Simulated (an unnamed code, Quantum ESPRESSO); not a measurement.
# BP (F-43m): from the cell to the phonon bands, part 2 of 2

Aim: the phonon dispersion of BP (F-43m), checked by a second program.

Quantum ESPRESSO 7.5; DFT LDA, scalar-relativistic, plane waves, PseudoDojo norm-conserving pseudopotentials.

So far. Step 9 (Modes with the sum rule): The rule moves no optical mode by more than 0.1 cm⁻¹. Step 12 (The LO-TO splitting (1 0 0)): The field moves one mode, from 821 to 829 cm⁻¹; the others stay.

## Step 15: Side by side: QE PseudoDojo and the unnamed code, PseudoDojo (continued)

The two runs side by side. Further quantities:

```csv
quantity,QE PseudoDojo,"unnamed code, PseudoDojo"
mean ε∞,9.159,9.137
"largest Born charge in size (e; the first before, the second after the charge sum rule)",0.646,0.644
```

The interpolated bands of the two lie on top of each other.

At the solved wavevectors the largest difference (acoustic modes at Γ apart) is 0.001 % of the highest mode.

## Step 16: The same in the unnamed code

The same cell goes through another code, with its own cutoff. It uses its own PAW datasets, so the potentials differ. Its k mesh is centred on Γ.

This step: DFT LDA, scalar-relativistic, plane waves, PAW (unnamed code).

File input.yaml:

```yaml
crystal:
  lattice:
    - [-2.243406875, 0.0, 2.243406875]
    - [0.0, 2.243406875, 2.243406875]
    - [-2.243406875, 2.243406875, 0.0]
  atoms:
    - { symbol: B, position: [0.0, 0.0, 0.0] }
    - { symbol: P, position: [0.25, 0.25, 0.25] }
kpoints:
  mp_grid: { grid: [12, 12, 12] }
hamiltonian:
  xc: lda
scf:
  occupations: { method: fixed }
output:
  eigenvalues: true
phonons:
  method: dfpt
  dielectric: true
  rigid_motions: translations
  qmesh: [4, 4, 4]
  temperatures: { t_max: 1000, t_step: 50 }
  qpath:
    path:
      - [[0.0, 0.0, 0.0], [0.0, 0.5, 0.5], [0.0, 0.625, 0.375]]
      - [[-0.375, 0.375, 0.0], [0.0, 0.0, 0.0], [0.0, 0.5, 0.0], [-0.25, 0.5, 0.25], [0.0, 0.5, 0.5]]
    npoints: 12
```

On the command line:

```console
dft run input.yaml --threads 8 --pin off --max-ram 16384MiB --backend cpu --events-out ev --progress --plain --runs-dir out
```

Wall time 39 s (8 threads of Intel Xeon at 2.70GHz, shared host); peak memory 1.1 GiB.

Read from the output:

| Item | Value |
| --- | --- |
| gap on the k-mesh | 1.142 eV |
| sum-rule residual before enforcement | 1.19e-4 eV/Å² |
| miss of the charge sum rule | 6.58e-8 e |
| estimated error of the dielectric tensor | 0.02548 |
| estimated error of the Born charges | 0.005423 e |
| mean frequency | 554 cm⁻¹ |
| Debye temperature (second moment) | 1112 K |
| logarithmic mean frequency | 498.6 cm⁻¹ |
| highest optical zone-centre mode (no LO-TO term) | 822.7 cm⁻¹ |
| lowest optical zone-centre mode | 822.7 cm⁻¹ |
| mean high-frequency dielectric constant | 9.179 |
| largest Born charge in size (third of the trace) | 0.6479 e |
| mean static dielectric constant | 9.348 |
| highest mode moved by the LO-TO term | 830.2 cm⁻¹ |

Transverse modes. Infrared lines, with heights relative to the strongest:

```csv
position (cm⁻¹),label,"IR intensity ((D/Å)²/amu), degenerate modes summed, relative"
823,T2,100
```

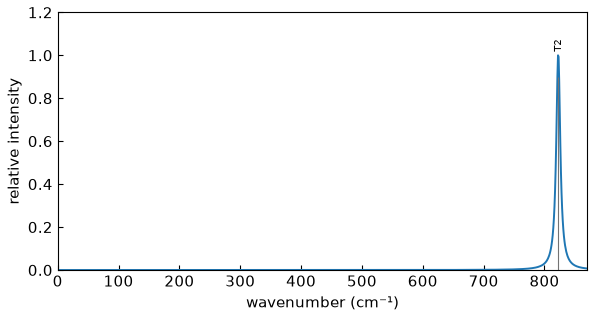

The infrared spectrum, broadened with Lorentzians of width 8 cm⁻¹; bars mark the lines.

## Step 17: Side by side: QE PseudoDojo and the unnamed code, PAW

Numbers from this step:

| Quantity | Value |
| --- | --- |
| root-mean-square difference | 1.25 cm⁻¹ |
| largest difference | 2.18 cm⁻¹ |
| root-mean-square difference on the path | 1.2 cm⁻¹ |
| largest difference on the path | 2.2 cm⁻¹ |

The 12 of 45 modes that differ most. Frequencies side by side:

```csv
q (reciprocal lattice),mode,QE PseudoDojo (cm⁻¹),"unnamed code, PAW (cm⁻¹)"
0 0 -0.5,5,782.9,784.5
0 0 -0.5,6,782.9,784.5
0 0.25 0.25,4,766.1,767.5
0 0.25 -0.5,4,718.5,720.4
0 0.25 -0.5,5,747.2,748.8
0 0.25 -0.25,4,730.4,732
0 0.25 -0.25,5,758.7,760.3
0 -0.5 -0.5,4,729.9,731.7
0 -0.5 -0.5,5,729.9,731.7
0 -0.5 -0.5,6,804.4,806
0.25 -0.5 -0.25,4,684,686.1
0.25 -0.5 -0.25,5,730,731.7
```

The two runs side by side. Further quantities:

```csv
quantity,QE PseudoDojo,"unnamed code, PAW"
mean ε∞,9.159,9.179
"largest Born charge in size (e; the first before, the second after the charge sum rule)",0.646,0.648
```

The interpolated bands of the two lie on top of each other.

At the solved wavevectors the largest difference (acoustic modes at Γ apart) is 0.3 % of the highest mode.

## Step 18: Outcome

```json
{"space group after relaxation": "F-43m", "volume per atom": "11.3 Å³", "gap on the k-mesh": "1.16 eV", "highest optical zone-centre mode (no LO-TO term)": "821.4 cm⁻¹", "highest mode moved by the LO-TO term": "828.8 cm⁻¹", "mean high-frequency dielectric constant": "9.16", "largest Born charge in size (third of the trace)": "0.646 e", "mean static dielectric constant": "9.33", "q mesh": "4×4×4", "lowest mode on the q mesh (acoustic ones at the zone centre apart)": "179.0 cm⁻¹", "zero-point energy per atom": "102.8 meV", "heat capacity at 300 K": "14.5 J/(mol atoms K)", "vibrational entropy at 300 K": "9.87 J/(mol atoms K)", "imaginary modes on the q mesh": "none", "largest difference from the unnamed code, PseudoDojo": "0.01 cm⁻¹"}
```

What this shows: BP (F-43m) is dynamically stable on the 4×4×4 mesh; its spectrum reaches 829 cm⁻¹. At the LDA level the optical modes of BP (F-43m) at the zone centre (no LO-TO term) lie at 821 cm⁻¹. Along the directions run, the highest mode that the macroscopic field moves lies at 829 cm⁻¹. Lattice motion raises the mean dielectric constant from 9.159 to 9.326. The Lyddane-Sachs-Teller relation holds: (ωLO/ωTO)² is 1.02 and ε₀/ε∞ is 1.02. QE PseudoDojo and the unnamed code, PseudoDojo agree to 0.01 cm⁻¹ (0.001 % of the highest mode compared) on all solved modes but the acoustic ones at Γ, without the LO-TO term. QE PseudoDojo and the unnamed code, PAW differ by 1.2 cm⁻¹ in the root mean square and by 2.2 cm⁻¹ at most, 0.3 % of the highest mode compared (acoustic modes at Γ left out; ph.x's values are those before the sum rule). These are harmonic frequencies at zero temperature: anharmonic shifts and linewidths and thermal expansion are left out.

Comparison with the measured values:

| quantity | measured | LDA PseudoDojo norm-conserving, Quantum ESPRESSO | LDA PseudoDojo norm-conserving | LDA |
| --- | --- | --- | --- | --- |
| lattice constant a (Å) | 4.5383 | 4.487 (-1.1 %) | - | - |
| Raman mode, TO at Gamma (T2), ambient … (cm⁻¹) | 794 | 821 (+3.5 %) | 821 (+3.5 %) | 823 (+3.6 %) |

Measured values from arxiv:1906.04101 (2019) and arxiv:1505.05714 (2015).

**Verdict.** The lattice constant a is off by -1.1 %: fair agreement. The Raman mode is off by +3.5 % at LDA PseudoDojo norm-conserving, Quantum ESPRESSO: fair agreement. The grades are ours: good and fair within 0.7 and 1.5 % for the lattice constant a and 3 and 7 % for the Raman mode. For lattice constants and Raman mode the calculation has a static lattice, without zero-point motion or thermal expansion (measured at up to 300 K).

[Host names and launcher messages were left out of these logs when they were recorded.]

[Logs are printed without paths, hosts, clocks, repeated set-up lines and the standing remarks that a program may print on its own settings, such as how far it seeks lower states.]

[Hosts, paths, dates, database ids (printed as entryN), source tags and the programs' standing remarks are cut or masked in the printed files.]
